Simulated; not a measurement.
C28N: single-point calculation

- system: C28N (defect cell, 29 atoms in the cell)
- method: DFT, PBE, plane waves, norm-conserving potentials, no spin polarisation

The structure derives from a Materials Project entry.

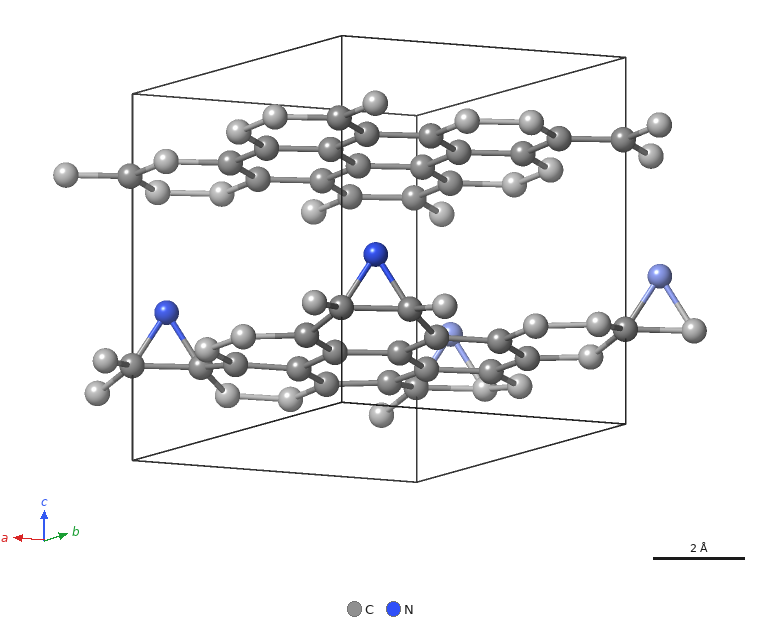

**Figure 1.** The structure (ball-and-stick view of the cell of the calculation, seen at an oblique angle; neighbours outside the cell are drawn fainter). An atom can appear more than once, as a periodic image.

Input
```yaml
crystal:
  lattice:
    - [4.933065567, -4.2721600996, 0.0]
    - [-6.1663319588, -2.1360800497, 0.0]
    - [0.0, 0.0, -8.4654494173]
  atoms:
    - { symbol: C, position: [0.5848301459, 0.8628094815, 0.7731296957] }
    - { symbol: C, position: [0.1561630136, 0.7200098801, 0.7726250808] }
    - { symbol: C, position: [0.7276406478, 0.577236286, 0.772952093] }
    - { symbol: C, position: [0.2989265336, 0.434182372, 0.7728597053] }
    - { symbol: C, position: [0.8704918966, 0.2913742259, 0.7729156578] }
    - { symbol: C, position: [0.4419158575, 0.1485575563, 0.7726324026] }
    - { symbol: C, position: [0.0132442783, 0.0056782891, 0.7739682672] }
    - { symbol: C, position: [0.5448370098, 0.8360396746, 0.2302279257] }
    - { symbol: C, position: [0.1208345858, 0.6938482495, 0.2203079021] }
    - { symbol: C, position: [0.6954880745, 0.5548244651, 0.2249293362] }
    - { symbol: C, position: [0.2674574832, 0.4107118958, 0.2273843327] }
    - { symbol: C, position: [0.838129059, 0.272827325, 0.2280918302] }
    - { symbol: C, position: [0.4101379391, 0.1266152819, 0.2227768213] }
    - { symbol: C, position: [-0.0129108725, -0.0194470187, 0.2624735985] }
    - { symbol: C, position: [0.3467146059, 0.6723894394, 0.7726560981] }
    - { symbol: C, position: [0.9180505616, 0.5294520519, 0.7726759558] }
    - { symbol: C, position: [0.4895295644, 0.3866989562, 0.7726390004] }
    - { symbol: C, position: [0.0609072081, 0.2437003859, 0.7733893703] }
    - { symbol: C, position: [0.6324108159, 0.100903199, 0.7727603535] }
    - { symbol: C, position: [0.2036563381, 0.9580786057, 0.7731214875] }
    - { symbol: C, position: [0.775315238, 0.8152784505, 0.7736720841] }
    - { symbol: C, position: [0.5024567277, 0.6013199361, 0.2273616606] }
    - { symbol: C, position: [0.0744648988, 0.4572937322, 0.2248487795] }
    - { symbol: C, position: [0.6490995161, 0.3182783251, 0.2202355499] }
    - { symbol: C, position: [0.2250411307, 0.1759964018, 0.2304882145] }
    - { symbol: C, position: [0.7826997422, 0.0315843497, 0.2621384385] }
    - { symbol: C, position: [0.3597809558, 0.8854932258, 0.2227777376] }
    - { symbol: C, position: [0.9317776294, 0.7393143241, 0.2283917988] }
    - { symbol: "N", position: [0.8847631544, 1.0064622655, 0.4090834676] }
basis:
  ecutwfc: 420
  xc_grid: 2
kpoints:
  mp_grid: { grid: [6, 6, 4], shift: [0.0, 0.0, 0.0] }
hamiltonian:
  xc: pbe
  pseudopotentials: { kind: nc }
scf:
  occupations: { method: gaussian, width: 0.1 }
output:
  forces: true
  eigenvalues: true
```

Machine: 4 threads of Arm Neoverse V2, 24 GiB of memory available, shared host.

Run as:
```bash
dft run input.yaml --threads 4 --pin off --max-ram 10240MiB --backend cpu --events-out ev --progress --plain --runs-dir out
```

The program's output
```
Warning: basis.ecutwfc = 420 eV is below the records' recommended 1240 eV, and the density's cutoff is lower with it unless basis.ecutrho_ratio is high enough to keep the records' density cutoff: compare with a run at a higher cutoff
Engine: dft, aarch64-unknown-linux-gnu
Pseudopotentials: kind: nc
Pseudopotential: C, nc, valence charge 4, recommended cutoff 1115.666836 eV (normal), C.nc.paw
Pseudopotential: N, nc, valence charge 5, recommended cutoff 1240 eV (normal), N.nc.paw
Functional definition: PBE
  parameter kappa = 0.804
  parameter beta = 0.06672455060314922
  exchange = pbe_x(kappa = kappa, mu = beta*pi^2/3)
  correlation = pbe_c(beta = beta)
Crystal: 29 atoms, lattice volume = 312.214 Å³
Basis set: ecut = 420 eV, 6089 PW (Γ), exchange–correlation on 90×90×120 points (8 copies of the dense FFT grid, shifted against one another)
Bands: 88, of which v1, the nominal top of the filled ones, is band 59 counted from 1 (58 counted from 0)
Symmetry: 1 space group operations
Space group: P1 (ITA 1), of the structure as read, at distance tolerance 6.8e-5 Å
k-points: 76 of 144 (time reversal used)
Non-local potential: C, projectors of the file, l = 0: 2, l = 1: 2
Non-local potential: N, projectors of the file, l = 0: 2, l = 1: 2
Initial density: superposition of atomic densities (chi_scale 0.1, normalization cell), built separately for each of the 2 bonded fragments (scf.initial_density.interfragment_charge_transfer: auto; true builds it for the cell as a whole; a typed value also counts as a typed key of the start: scf.initial_density.chi_scale says what that changes, if anything)
Initial wavefunctions: pseudopotential atomic-orbital guess
Functional: x = pbe(κ = 0.804, μ = 0.2195149727645171), c = pbe(β = 0.06672455060314922)
SCF iter   1: F=—  HF=-4838.276382 eV  |F-HF|=—  |Δ(HF+E_count)|=         —  Δρ=1.23e-1  dr2=4.44e1  ethr=3.10e-3  ⟨swp⟩=8.5  Hψ=40996  notcnv=0  defer=915
preconditioner: auto → LDOS  [metal: Δε(μ)=0.012 eV  Ē_g=16.152 eV  σ=0.100 eV  W_gap=0.07  n_scr=60 (ndim 8)  ℏωp=22.7 eV  f_vac=0.096  D(μ)=3.18/eV (n_scr^D=20)  β→1.0]
SCF iter   2: F=—  HF=-4827.632186 eV  |F-HF|=—  |Δ(HF+E_count)|=    1.06e1  Δρ=3.76e-2  dr2=1.07e1  ethr=3.10e-3  ⟨swp⟩=4.3  Hψ=16907  notcnv=0  defer=1623
SCF iter   3: F=—  HF=-4825.717837 eV  |F-HF|=—  |Δ(HF+E_count)|=    1.91e0  Δρ=2.17e-2  dr2=2.92e0  ethr=3.10e-3  ⟨swp⟩=3.3  Hψ=13094  notcnv=0  defer=1744
SCF iter   4: F=—  HF=-4825.215062 eV  |F-HF|=—  |Δ(HF+E_count)|=   5.03e-1  Δρ=4.34e-3  dr2=5.48e-2  ethr=2.49e-3  ⟨swp⟩=2.9  Hψ=9022  notcnv=0  defer=1723
SCF iter   5: F=—  HF=-4825.209990 eV  |F-HF|=—  |Δ(HF+E_count)|=   5.07e-3  Δρ=1.74e-3  dr2=1.13e-2  ethr=4.69e-5  ⟨swp⟩=2.4  Hψ=10004  notcnv=0  defer=1729
SCF iter   6: F=—  HF=-4825.209677 eV  |F-HF|=—  |Δ(HF+E_count)|=   3.13e-4  Δρ=1.32e-3  dr2=1.10e-2  ethr=9.62e-6  ⟨swp⟩=3.0  Hψ=10889  notcnv=0  defer=1726
SCF iter   7: F=—  HF=-4825.207096 eV  |F-HF|=—  |Δ(HF+E_count)|=   2.58e-3  Δρ=5.20e-4  dr2=1.48e-3  ethr=9.38e-6  ⟨swp⟩=2.2  Hψ=9559  notcnv=0  defer=1710
SCF iter   8: F=—  HF=-4825.206771 eV  |F-HF|=—  |Δ(HF+E_count)|=   3.25e-4  Δρ=2.24e-4  dr2=1.89e-4  ethr=1.26e-6  ⟨swp⟩=2.0  Hψ=8336  notcnv=0  defer=1706
SCF iter   9: F=—  HF=-4825.206760 eV  |F-HF|=—  |Δ(HF+E_count)|=   1.09e-5  Δρ=1.10e-4  dr2=3.34e-5  ethr=1.62e-7  ⟨swp⟩=2.0  Hψ=9019  notcnv=0  defer=1706
SCF iter  10: F=—  HF=-4825.206175 eV  |F-HF|=—  |Δ(HF+E_count)|=   5.85e-4  Δρ=4.73e-5  dr2=6.26e-6  ethr=2.85e-8  ⟨swp⟩=2.0  Hψ=9618  notcnv=0  defer=1706
SCF iter  11: F=—  HF=-4825.206176 eV  |F-HF|=—  |Δ(HF+E_count)|=   1.63e-6  Δρ=1.83e-5  dr2=1.58e-6  ethr=5.35e-9  ⟨swp⟩=2.2  Hψ=9047  notcnv=0  defer=1706
SCF iter  12: F=—  HF=-4825.206176 eV  |F-HF|=—  |Δ(HF+E_count)|=   2.54e-7  Δρ=1.09e-5  dr2=3.24e-7  ethr=1.35e-9  ⟨swp⟩=3.0  Hψ=10740  notcnv=0  defer=1706
SCF iter  13: F=-4825.206176 eV  HF=-4825.206176 eV  |F-HF|=4.09e-8  |Δ(HF+E_count)|=   1.74e-8  Δρ=4.75e-6  dr2=6.42e-8  ethr=8.55e-11  ⟨swp⟩=23.8  Hψ=61472  notcnv=0
SCF 1 converged in 13 iterations: F = -4825.206176 eV  dr2 = 6.42e-8
```

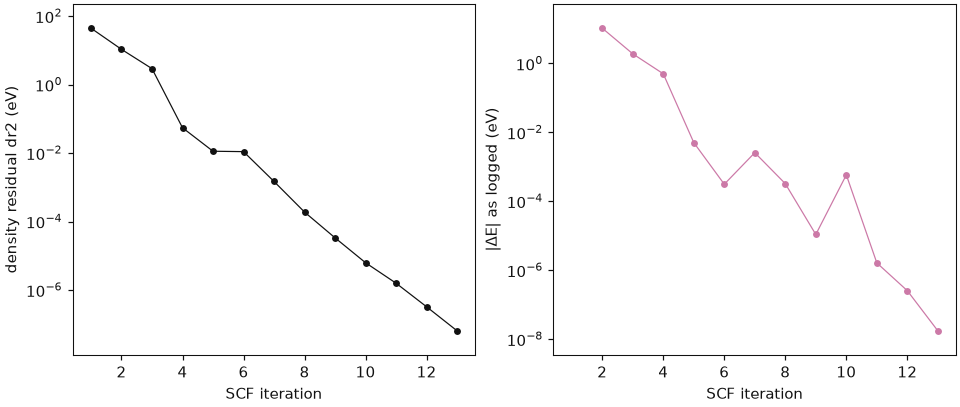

**Figure 2.** Convergence of the self-consistent field: density residual dr2 and size of the energy change against the SCF iteration. The residual falls at every step.

```
SCF converged after 13 iterations
Free energy (F): -4825.206176 eV
Harris-Foulkes:  -4825.206176 eV  (|F-HF|=4.09e-8)
Internal energy: -4825.178147 eV  (E = F + TS)
E sigma→0 (E₀):  -4825.192161 eV
Entropy (-TS):   -0.028029 eV (-0.967 meV/atom)
Fermi energy:    4.750125 eV
--- Per-component energies (eV) ---
  E_band       = -484.365221
  E_kinetic    = 3225.171022
  E_local      = -6369.277720  (includes V_loc(G=0)·N_el)
  E_nonlocal   = 126.615831
  E_hartree    = 2201.056153
  E_xc         = -1715.061877
  E_vxc        = -1868.984680  (∫ρ·V_xc dr)
  E_ewald      = -2293.681556
  E_smearing   = -0.028029  (= −TS)
  E_closure    = -0.000000  (closes the sum)
  Σ components = -4825.206176   (vs F -4825.206176, Δ=0.00e0)
--- Forces (eV/Å), atoms counted from 1 ---
  atom   1  C      0.00285852    -0.00245146     0.00252026
  atom   2  C      0.00962482     0.00190184     0.00082747
  atom   3  C      0.00465205     0.00143770     0.00046356
  atom   4  C      0.00430009     0.00338907    -0.00032269
  atom   5  C      0.00451289    -0.00162670     0.00247257
  atom   6  C      0.00375007     0.00610536     0.00108162
  atom   7  C      0.00835699    -0.00711633    -0.01218845
  atom   8  C     -0.05943260     0.03109555     0.07131472
  atom   9  C      0.01027120    -0.04221672     0.00035770
  atom  10  C      0.00789989     0.00659116    -0.00516516
  atom  11  C     -0.06914308    -0.07865444    -0.01697160
  atom  12  C     -0.06424140    -0.03830477     0.08294365
  atom  13  C     -0.05412605    -0.06692756     0.03227581
  atom  14  C      0.56216521    -0.28986317     0.21905846
  atom  15  C     -0.00759704     0.00500869    -0.00960567
  atom  16  C     -0.00143271     0.00144895    -0.00871877
  atom  17  C     -0.00227371    -0.00205648    -0.01040805
  atom  18  C     -0.00655821    -0.00112067    -0.01047810
  atom  19  C     -0.00176205     0.00152852    -0.00644173
  atom  20  C     -0.00123330    -0.00864755    -0.00985698
  atom  21  C     -0.00200520     0.00886811    -0.01111345
  atom  22  C      0.05924717     0.07673513    -0.01068678
  atom  23  C     -0.00745320    -0.00800787     0.00380688
  atom  24  C     -0.01900470     0.04605311     0.01551892
  atom  25  C      0.05631319    -0.03400580     0.08286427
  atom  26  C     -0.56144555     0.28477193     0.23583034
  atom  27  C      0.05574540     0.06252940     0.04722208
  atom  28  C      0.07210279     0.04043509     0.08779885
  atom  29  N     -0.00409737     0.00311534    -0.77486033
  max |Σ_I F_I| component: 4.61e-4 eV/Å
--- Band table (eV; the first three rows and the last of 76) ---
  k-point 0: bands = ["-16.3100", "-14.8555", "-14.0832", "-11.7380", "-11.7105", "-11.6296", "-11.5881", "-11.5466", "-11.5370", "-11.5308", "-11.5289", "-11.5275", "-11.5224", "-11.4960", "-8.5534", "-5.6282", "-5.3841", "-5.3570", "-5.2282", "-5.2189", "-5.1942", "-5.1933", "-5.1916", "-5.1912", "-5.1883", "-5.1869", "-4.4723", "-2.7631", "-2.5365", "-2.3691", "-2.2901", "-2.2835", "-2.2444", "-2.1971", "-2.1463", "-2.1460", "-2.1445", "-2.1410", "-2.1404", "-2.1379", "-1.7533", "-0.4227", "0.9185", "1.0269", "1.0335", "1.0768", "1.2713", "1.3484", "1.4485", "1.5348", "1.5368", "1.5963", "1.6655", "2.4159", "2.4185", "2.4898", "2.5547", "3.6471", "4.7527", "7.4438", "8.5779", "9.1365", "9.1520", "9.1937", "9.2753", "9.3082", "9.3140", "9.3859", "9.4117", "9.4211", "9.5854", "11.4917", "11.8930", "12.4727", "12.5428", "12.5464", "12.5936", "12.8019", "13.6007", "13.6034", "13.6584", "13.7373", "13.8272", "14.1846", "14.4140", "14.4604", "14.5708", "14.5932"]
  k-point 1: bands = ["-16.3091", "-14.8550", "-14.0809", "-11.7323", "-11.7045", "-11.6245", "-11.5789", "-11.5386", "-11.5300", "-11.5262", "-11.5242", "-11.5217", "-11.5162", "-11.4927", "-8.5489", "-5.6262", "-5.3848", "-5.3565", "-5.2249", "-5.2190", "-5.1944", "-5.1937", "-5.1918", "-5.1916", "-5.1894", "-5.1883", "-4.4662", "-2.7145", "-2.5310", "-2.3651", "-2.3623", "-2.2854", "-2.2379", "-2.1950", "-2.1386", "-2.1383", "-2.1367", "-2.1336", "-2.1329", "-2.1301", "-1.7098", "-0.4234", "0.9664", "1.0752", "1.0883", "1.1417", "1.2214", "1.3405", "1.4155", "1.4852", "1.5040", "1.5401", "1.7248", "2.4173", "2.4198", "2.4911", "2.5892", "3.6693", "4.7736", "7.3861", "8.9122", "9.1370", "9.1664", "9.1988", "9.2628", "9.2966", "9.3003", "9.3563", "9.3832", "9.3913", "9.5810", "11.0842", "11.5239", "12.7482", "12.7546", "12.8329", "12.8350", "13.0316", "13.6019", "13.6048", "13.6141", "13.6676", "13.7651", "14.1760", "14.3079", "14.4756", "14.5142", "14.5783"]
  k-point 2: bands = ["-16.3092", "-14.8504", "-14.0759", "-11.7303", "-11.7024", "-11.6216", "-11.5742", "-11.5367", "-11.5277", "-11.5249", "-11.5229", "-11.5209", "-11.5144", "-11.4930", "-8.5448", "-5.6269", "-5.3891", "-5.3593", "-5.2236", "-5.2200", "-5.1976", "-5.1972", "-5.1966", "-5.1951", "-5.1929", "-5.1925", "-4.4602", "-2.6205", "-2.5241", "-2.4745", "-2.3603", "-2.2790", "-2.2319", "-2.1916", "-2.1320", "-2.1318", "-2.1301", "-2.1270", "-2.1266", "-2.1231", "-1.6755", "-0.4170", "1.0026", "1.0847", "1.1389", "1.2036", "1.2141", "1.3183", "1.3728", "1.4090", "1.4475", "1.4666", "1.7799", "2.4402", "2.4425", "2.4992", "2.6239", "3.6833", "4.7952", "7.3338", "9.1530", "9.1867", "9.2154", "9.2592", "9.2829", "9.2885", "9.3201", "9.3473", "9.3504", "9.5818", "9.8285", "9.8830", "11.5514", "13.0220", "13.2220", "13.2869", "13.3799", "13.4812", "13.5432", "13.6296", "13.6315", "13.7388", "13.8523", "13.9197", "13.9697", "13.9922", "14.0166", "14.1344"]
  k-point 75: bands = ["-16.2008", "-14.1324", "-14.0196", "-14.0105", "-13.2791", "-12.4397", "-12.3467", "-12.3417", "-11.0708", "-9.6012", "-9.5169", "-9.3658", "-9.2597", "-9.2552", "-8.7090", "-8.4796", "-8.3860", "-7.4740", "-7.3786", "-7.3767", "-6.0423", "-4.5963", "-4.3592", "-4.3567", "-4.2539", "-4.2509", "-3.9840", "-3.9769", "-3.9558", "-2.0088", "-1.6222", "-1.5156", "-1.4627", "-1.2082", "-1.1736", "-1.0142", "-0.8789", "-0.8626", "-0.8334", "-0.8279", "-0.6866", "-0.6095", "-0.5992", "-0.0993", "0.3172", "0.4085", "0.5137", "0.6856", "0.6999", "0.7005", "0.9980", "1.1888", "2.7326", "2.9286", "3.4635", "3.5867", "3.6982", "4.4420", "5.3493", "5.5380", "6.6742", "6.7163", "6.8318", "6.9072", "8.1477", "10.1273", "10.3116", "10.4893", "10.5034", "10.8149", "10.9329", "11.1841", "11.2627", "12.1737", "12.2198", "12.5527", "12.6893", "12.9349", "12.9879", "13.2427", "13.2916", "13.4848", "13.5066", "13.6715", "13.8351", "13.8902", "13.9004", "14.0102"]
```

Results in brief

| quantity | value |
| --- | --- |
| outcome | converged |
| electrons treated | 117 |
| free energy | −4825.2062 eV |
| Fermi energy | 4.750 eV |
| gap on the k-point mesh | none (metallic) |
| largest force (length of the vector) | 0.775 eV/Å |
| wall time | 67 s (CPU time 4.4 min) |
| peak memory | 1.4 GiB |

Settings chosen away from the usual ones: kpoints.mp_grid.grid set to [6, 6, 4] (from [4, 4, 3]); hamiltonian.pseudopotentials set to {"kind": "nc"}. These settings are looser than, or depart from, a standard set-up, so the numbers are not reference values for this system. Warnings of the run: the cutoff is below the recommended one. The cell holds an odd number of electrons but the run has no spin polarisation, so a band is left half filled.
